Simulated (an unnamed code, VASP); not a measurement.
## K3Cl4O16 in two plane-wave programs

One calculation is typed for both programs; each brings its own data sets and cutoff. How far apart do they land? The structure shown is the end of the VASP relaxation below.

Method: plane waves, with VASP 6.6.1 beside it; single point at r2SCAN, in the unnamed code.

## 1. The structure

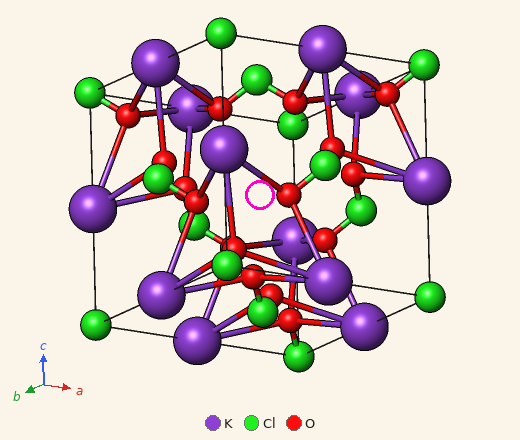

The cell as given, from a free direction (potassium purple, chlorine green, oxygen red). A ring marks the centre wherever it is empty. Bonds to atoms that aren't drawn are left out. Some periodic images of atoms are drawn too.

The cell holds 23 atoms: 3 K, 4 Cl and 16 O. Its edges and angles: a = 7.445 Å, b = 7.445 Å, c = 7.445 Å, α = 90.0°, β = 90.0°, γ = 90.0°. It derives from KClO4. Nearest the centre at fractional (0.000, 0.000, 0.500): O20 at 3.11 Å, O16 at 3.11 Å, O14 at 3.11 Å, O21 at 3.12 Å, O15 at 3.13 Å, O8 at 3.14 Å, O19 at 3.14 Å, O10 at 3.14 Å. The cell carries charge −1.

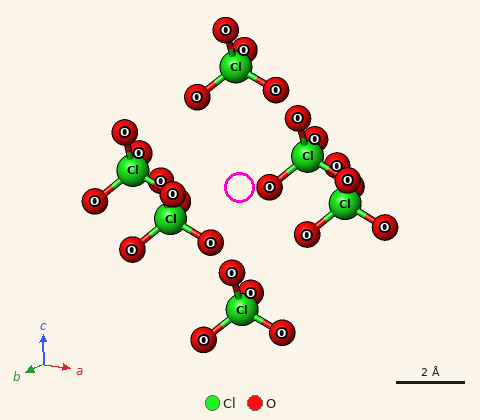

The atoms within 5 Å of the centre. A ring marks the centre wherever it is empty.

## 2. VASP: relaxation, r2SCAN

This run makes the geometry at which the two programs are then compared.

Lines of VASP's logs that name or quote its potential files are left out.

Contents of INCAR:

```
SYSTEM = K3Cl4O16
PREC = Normal
ENCUT = 400
EDIFF = 1E-05
NELM = 120
ISMEAR = 0
SIGMA = 0.05
LREAL = Auto
ALGO = Normal
METAGGA = R2SCAN
LASPH = .TRUE.
NELECT = 146
NBANDS = 96
LORBIT = 11
LWAVE = True
LCHARG = .FALSE.
NCORE = 4
IBRION = 2
NSW = 50
ISIF = 2
EDIFFG = -0.03
POTIM = 0.4
MAXMIX = 40
ISYM = 0
```

Contents of POSCAR:

```
K3Cl4O16
1.0
    7.4452172052      0.0000000000      0.0000000000
    0.0000000000      0.0000000000     -7.4452172052
    0.0000000000      7.4452172052      0.0000000000
K Cl O
3 4 16
Direct
    0.5000000000      0.0000000000      0.0000000000
    0.5000000000      0.5000000000      0.5000000000
    0.0000000000      0.5000000000      0.0000000000
    0.5000000000      0.5000000000      0.0000000000
    0.0000000000      0.5000000000      0.5000000000
    0.0000000000      0.0000000000      0.0000000000
    0.5000000000      0.0000000000      0.5000000000
    0.3866479200      0.8837019100      0.6174559000
    0.8768339900      0.8884626700      0.1046299100
    0.8860572500      0.3868827500      0.6131024200
    0.3877584400      0.3877584400      0.1122415600
    0.3877584400      0.6122415600      0.8877584400
    0.8856872900      0.6115667700      0.3811176300
    0.8881977000      0.1149945800      0.8828129100
    0.3874681400      0.1126375300      0.3839516300
    0.1126263000      0.6142816300      0.6123849500
    0.6122415600      0.6122415600      0.1122415600
    0.6089445600      0.1142620800      0.6151897000
    0.1157840800      0.1085567800      0.1079228700
    0.1121607200      0.8890232800      0.8827266900
    0.6124595600      0.8917161000      0.3888576300
    0.6122415600      0.3877584400      0.8877584400
    0.1131905100      0.3944021200      0.3908188700
```

Contents of KPOINTS:

```
Automatic mesh
0
Gamma
2 2 2
0 0 0
```

Potentials, in the order of the species: K_pv, Cl and O (PBE family, release 64).

Command:

```console
$ mpirun -np 4 vasp_std
```

Numbers of over 12 decimals in the logs are rounded to 6 here.

The log of the run:

```text
[banner, memory and clock lines left out]
running    4 mpi-ranks, on    1 nodes
 distrk:  each k-point on    4 cores,    1 groups
 distr:  one band on    4 cores,    1 groups

 POSCAR found type information on POSCAR K ClO
 POSCAR found :  3 types and      23 ions
|                                                                             |
|               ----> ADVICE to this user running VASP <----                  |
|                                                                             |
|     You enforced a specific xc type in the INCAR file but a different       |
|     [... a line on the potential file left out ...]
|     I HOPE YOU KNOW WHAT YOU ARE DOING!                                     |
|                                                                             |

 LDA part: xc-table for (None), standard interpolation
 POSCAR, INCAR and KPOINTS ok, starting setup
 FFT: planning ... GRIDC
 FFT: planning ... GRID_SOFT
 FFT: planning ... GRID
 WAVECAR not read
 entering main loop
       N       E                     dE             d eps       ncg     rms          rms(c)
DAV:   1     0.115834293200E+04    0.11583E+04   -0.62333E+04  1536   0.116E+03
DAV:   2    -0.931008987233E+02   -0.12514E+04   -0.11984E+04  1976   0.331E+02
DAV:   3    -0.218555547415E+03   -0.12545E+03   -0.12475E+03  1792   0.118E+02
DAV:   4    -0.221106272481E+03   -0.25507E+01   -0.25313E+01  1960   0.167E+01
DAV:   5    -0.221168697451E+03   -0.62425E-01   -0.62082E-01  1952   0.250E+00BRMIX: very serious problems
 the old and the new charge density differ
 old charge density:   145.00000 new  145.99998
    0.885E+01
DAV:   6    -0.147736714506E+03    0.73432E+02   -0.59054E+01  1856   0.264E+01    0.451E+01
DAV:   7    -0.149661170769E+03   -0.19245E+01   -0.12936E+01  1824   0.110E+01    0.318E+01
DAV:   8    -0.149705875346E+03   -0.44705E-01   -0.25937E-01  1864   0.204E+00    0.212E+01
DAV:   9    -0.149740004356E+03   -0.34129E-01   -0.22829E-01  1784   0.194E+00    0.383E+00
DAV:  10    -0.149750543703E+03   -0.10539E-01   -0.15735E-02  1848   0.499E-01    0.172E+00
DAV:  11    -0.149759599474E+03   -0.90558E-02   -0.37582E-03  1752   0.264E-01    0.219E-01
DAV:  12    -0.149763729579E+03   -0.41301E-02   -0.91282E-04  1776   0.128E-01    0.131E-01
DAV:  13    -0.149764663898E+03   -0.93432E-03   -0.24264E-04  1760   0.606E-02    0.181E-01
DAV:  14    -0.149764801244E+03   -0.13735E-03   -0.50922E-05  1576   0.333E-02    0.728E-02
DAV:  15    -0.149764976874E+03   -0.17563E-03   -0.32727E-05  1336   0.267E-02    0.176E-02
DAV:  16    -0.149765073481E+03   -0.96607E-04   -0.83590E-06  1320   0.139E-02    0.885E-03
DAV:  17    -0.149765119929E+03   -0.46448E-04   -0.46782E-06  1128   0.103E-02    0.290E-03
DAV:  18    -0.149765116490E+03    0.34389E-05   -0.26539E-06  1104   0.736E-03
   1 F= -.14976512E+03 E0= -.14976512E+03  d E =-.149765E+03
[... from here on, the cycles between the ionic steps are left out ...]
   2 F= -.14880744E+03 E0= -.14880744E+03  d E =0.957679E+00
   5 F= -.14998907E+03 E0= -.14998907E+03  d E =-.473701E-01
   6 F= -.14998693E+03 E0= -.14998693E+03  d E =0.214599E-02
   7 F= -.14999866E+03 E0= -.14999866E+03  d E =-.959283E-02
   8 F= -.15000444E+03 E0= -.15000444E+03  d E =-.577372E-02
   9 F= -.15000444E+03 E0= -.15000444E+03  d E =-.577525E-02
  10 F= -.15000485E+03 E0= -.15000485E+03  d E =-.407707E-03
  11 F= -.15000473E+03 E0= -.15000473E+03  d E =-.288095E-03
  12 F= -.15000448E+03 E0= -.15000448E+03  d E =-.436070E-04
  13 F= -.15000483E+03 E0= -.15000483E+03  d E =-.349798E-03
  14 F= -.15000486E+03 E0= -.15000486E+03  d E =-.373658E-03
 curvature:  -0.53 expect dE=-0.148E-03 dE for cont linesearch -0.748E-07
 trial: gam= 0.11944 g(F)=  0.277E-03 g(S)=  0.000E+00 ort =-0.255E-04 (trialstep = 0.438E+00)
 search vector abs. value=  0.337E-03
 bond charge predicted
       N       E                     dE             d eps       ncg     rms          rms(c)
DAV:   1    -0.150004814772E+03    0.34413E-04   -0.12179E-02  1552   0.398E-01    0.708E-02
DAV:   2    -0.150005161058E+03   -0.34629E-03   -0.35060E-04  1632   0.714E-02    0.336E-02
DAV:   3    -0.150004871769E+03    0.28929E-03   -0.21952E-05  1224   0.256E-02    0.184E-02
DAV:   4    -0.150005003518E+03   -0.13175E-03   -0.10232E-05  1104   0.167E-02    0.782E-03
DAV:   5    -0.150005004792E+03   -0.12745E-05   -0.36435E-06  1104   0.879E-03
  15 F= -.15000500E+03 E0= -.15000500E+03  d E =-.147884E-03
 trial-energy change:   -0.000148  1 .order   -0.000082   -0.000120   -0.000044
 step:   0.4750(harm=  0.6872)  dis= 0.00044  next Energy=  -150.005007 (dE=-0.150E-03)
 reached required accuracy - stopping structural energy minimisation
 writing wavefunctions
```

Parts of OUTCAR (step 2):

```text
NELECT = 146

 ion  position               nearest neighbor table
   1  0.500  0.000  0.000-   9 3.03  19 3.08   8 3.09  15 3.09  18 3.10  17 3.12  12 3.12  11 3.12
                            22 3.12  21 3.12  20 3.13  14 3.14   4 3.72   6 3.72   7 3.72   7 3.72
   2  0.500  0.500  0.500-  23 3.09   8 3.10  18 3.11  10 3.11  13 3.12  17 3.12  12 3.12  22 3.12
                            11 3.12  16 3.12  15 3.13  21 3.15   4 3.72   5 3.72   7 3.72   4 3.72
   3  0.000  0.500  0.000-  13 3.08  14 3.11  10 3.12  11 3.12  12 3.12  17 3.12  22 3.12  16 3.12
                            23 3.13   9 3.13  20 3.14  19 3.14   4 3.72   5 3.72   6 3.72   5 3.72
   4  0.500  0.500  0.000-  11 1.45  12 1.45  17 1.45  22 1.45   2 3.72   3 3.72   1 3.72   2 3.72
                             1 3.72   3 3.72
   5  0.000  0.500  0.500-  23 1.41  16 1.46  10 1.46  13 1.48   2 3.72   3 3.72   3 3.72   2 3.72

 Found      8 irreducible k-points:

   k-points           NKPTS =      8   k-points in BZ     NKDIM =      8   number of bands    NBANDS=     96

   dimension x,y,z NGX =    36 NGY =   36 NGZ =   36
   dimension x,y,z NGXF=    72 NGYF=   72 NGZF=   72

   ENCUT  =  400.0 eV  29.40 Ry    5.42 a.u.  12.14 12.14 12.14*2*pi/ulx,y,z

 k-points in reciprocal lattice and weights: Automatic mesh
   0.00000000  0.00000000  0.00000000       0.125
   0.50000000  0.00000000  0.00000000       0.125
   0.00000000  0.50000000  0.00000000       0.125
   0.00000000  0.00000000  0.50000000       0.125
   0.50000000  0.50000000  0.00000000       0.125
   0.00000000  0.50000000  0.50000000       0.125
   0.50000000  0.00000000  0.50000000       0.125
   0.50000000  0.50000000  0.50000000       0.125

 average (electrostatic) potential at core
       1 -17.1823       2 -17.1843       3 -17.1828       4-107.5759       5-106.7305
       6-106.7318       7-106.7311       8 -79.9666       9 -79.9696      10 -79.9662
      11 -80.8259      12 -80.8247      13 -79.9700      14 -79.9678      15 -79.9684
      16 -79.9628      17 -80.8239      18 -79.9704      19 -79.9630      20 -79.9667
      21 -79.9626      22 -80.8222      23 -79.9672

 E-fermi :  -2.0352

 k-point     1 :       0.0000    0.0000    0.0000
  band No.  band energies     occupation
    ...
     69      -2.5474      2.00000
     70      -2.5421      2.00000
     71      -2.3072      2.00000
     72      -2.3032      2.00000
     73      -2.3021      2.00000
     74       3.5782      0.00000
     75       5.2581      0.00000
     76       5.3970      0.00000
     77       5.3987      0.00000
     78       5.4011      0.00000
    ...

 k-point     2 :       0.5000    0.0000    0.0000
  band No.  band energies     occupation
    ...
     69      -2.5088      2.00000
     70      -2.5070      2.00000
     71      -2.4661      2.00000
     72      -2.4196      2.00000
     73      -2.4128      2.00000
     74       4.3493      0.00000
     75       4.6886      0.00000
     76       5.3328      0.00000
     77       5.4864      0.00000
     78       5.7644      0.00000
    ...

 k-point     3 :       0.0000    0.5000    0.0000
  band No.  band energies     occupation
    ...
     69      -2.5108      2.00000
     70      -2.5063      2.00000
     71      -2.4663      2.00000
     72      -2.4167      2.00000
     73      -2.4150      2.00000
     74       4.3496      0.00000
     75       4.6884      0.00000
     76       5.3323      0.00000
     77       5.4865      0.00000
     78       5.7652      0.00000
    ...

  Total       -2.9969332     -3.5201661     -3.0212794     -0.0595255      0.0341724     -0.0201594
  in kB      -11.6347090    -13.6660064    -11.7292259     -0.2310901      0.1326643     -0.0782628
  external PRESSURE =     -12.3433138 kB  Pullay stress =       0.0000000 kB

  energy-cutoff  :      400.00
  volume of cell :      412.70
      direct lattice vectors                 reciprocal lattice vectors
     7.445217205  0.000000000  0.000000000     0.134314416  0.000000000  0.000000000
     0.000000000  0.000000000 -7.445217205     0.000000000  0.000000000 -0.134314416
     0.000000000  7.445217205  0.000000000     0.000000000  0.134314416  0.000000000

 POSITION                                       TOTAL-FORCE (eV/Angst)
 -----------------------------------------------------------------------------------
      3.72172      7.44494     -0.00030        -0.005498      0.001908     -0.000976
      3.72226      3.72301     -3.72281        -0.001084      0.002533     -0.002193
      7.44413      7.44394     -3.72318        -0.005653     -0.006625     -0.004131
      3.72158      0.00086     -3.72274         0.007480     -0.009860     -0.001593
      7.44191      3.71800     -3.73256         0.006925     -0.012401      0.008480
      7.43587      7.41269     -0.00243         0.008305      0.013264     -0.008766
      3.71650      3.72997     -0.00348         0.004356     -0.002104      0.010576
      2.90437      4.56743     -6.59632         0.000199      0.006102      0.002470
      6.56480      0.76577     -6.61442        -0.008217      0.006399      0.002235
      6.59940      4.55590     -2.91085        -0.012969     -0.008309     -0.002958
      2.88806      0.83414     -2.88785        -0.009523      0.007399      0.010402
      2.88668      6.61158     -4.55581        -0.009537      0.001309      0.002201
      6.60002      2.85958     -4.53498         0.007652     -0.017429     -0.002983
      6.62242      6.59620     -0.87250        -0.003028      0.000481      0.004729
      2.89409      2.88039     -0.83322        -0.000589     -0.014448     -0.004323
      0.82001      4.56412     -4.56418         0.005399      0.000371      0.006400
      4.55411      0.83517     -4.55750        -0.013165      0.008177     -0.007575
      4.51563      4.57880     -0.85802         0.005905      0.003410     -0.002150
      0.84064      0.80630     -0.81681         0.008123      0.002975     -0.006492
      0.82321      6.59702     -6.59549         0.013281      0.003506     -0.005449
      4.55269      2.89567     -6.61669         0.006336      0.001931     -0.001627
      4.55673      6.61248     -2.88960        -0.001093      0.008666     -0.007141
      0.85719      2.88958     -2.91853        -0.003606      0.002746      0.010865
 -----------------------------------------------------------------------------------
    total drift:                                0.022762     -0.020252      0.013690

  FREE ENERGIE OF THE ION-ELECTRON SYSTEM (eV)
  ---------------------------------------------------
  free  energy   TOTEN  =      -150.0050047925 eV

  energy  without entropy=     -150.0050047925  energy(sigma->0) =     -150.00500479

 reached required accuracy - stopping structural energy minimisation

 total charge
# of ion       s       p       d       tot
------------------------------------------
    1        0.026   6.000   0.031   6.057
    2        0.026   6.000   0.031   6.057
    3        0.026   6.000   0.031   6.057
    4        1.554   3.228   0.000   4.782
    5        1.553   3.223   0.000   4.776
    6        1.553   3.224   0.000   4.776
    7        1.553   3.224   0.000   4.776
    8        1.637   3.555   0.000   5.192
    9        1.637   3.556   0.000   5.192
   10        1.637   3.555   0.000   5.192
   11        1.638   3.555   0.000   5.193
   12        1.638   3.554   0.000   5.192
   13        1.637   3.555   0.000   5.192
   14        1.637   3.555   0.000   5.193
   15        1.637   3.555   0.000   5.192
   16        1.637   3.555   0.000   5.192
   17        1.638   3.555   0.000   5.193
   18        1.637   3.555   0.000   5.192
   19        1.637   3.555   0.000   5.191
   20        1.637   3.555   0.000   5.193
   21        1.637   3.555   0.000   5.192
   22        1.638   3.554   0.000   5.193
   23        1.637   3.555   0.000   5.192
--------------------------------------------------
tot         32.487  87.777   0.093 120.357

[... 3 further parts left out ...]
```

CONTCAR:

```
K3Cl4O16
   1.00000000000000
     7.4452172051999996    0.0000000000000000    0.0000000000000000
     0.0000000000000000    0.0000000000000000   -7.4452172051999996
     0.0000000000000000    7.4452172051999996    0.0000000000000000
  K               Cl              O
     3     4    16
Direct
     0.4998810874631087    0.0000405210573120    0.9999632737436477
     0.4999527054170499    0.5000274007905183    0.5000535981793175
     0.9998534243331181    0.5000761061437138    0.9998289753008897
     0.4998622588464329    0.5000177071889512    0.0001156050329038
     0.9995552971267970    0.5013369432888495    0.4993809433684863
     0.9987438737441140    0.0003259042610041    0.9956312957698401
     0.4991799100573397    0.0004669503955654    0.5009884779194290
     0.3900988184571213    0.8859806585351125    0.6134718874399352
     0.8817468761859000    0.8884115794564031    0.1028533265420195
     0.8863941294508625    0.3909688916172782    0.6119227725627603
     0.3879079953159227    0.3878793014356742    0.1120370643665619
     0.3877233466894738    0.6119115087708188    0.8880299625515597
     0.8864782636394463    0.6091127442822486    0.3840832550551387
     0.8894862167902329    0.1171897559811401    0.8859651202598859
     0.3887186568349897    0.1119133273658140    0.3868772566615140
     0.1101394315728483    0.6130346897820135    0.6130269895731533
     0.6116829947056466    0.6121381049213195    0.1121753393952423
     0.6065141739753946    0.1152449168883332    0.6149993425225360
     0.1129098364206702    0.1097099268266378    0.1082977586647693
     0.1105690315933046    0.8858700567654715    0.8860744805223505
     0.6114917189088904    0.8887163420606735    0.3889305357252233
     0.6120349933584366    0.3881143921697803    0.8881517789903318
     0.1151329791129009    0.3920004700153784    0.3881120698524954
```

(Part 1 of 2 ends here.)

[Lines on the potential files, build, host, timing and source positions are cut from VASP's logs without a mark.]

[Logs are printed without paths, hosts, clocks, repeated set-up lines and the standing remarks that a program may print on its own settings, such as how far it seeks lower states.]

[Hosts, paths, dates, database ids (printed as entryN), source tags and the programs' standing remarks are cut or masked in the printed files.]
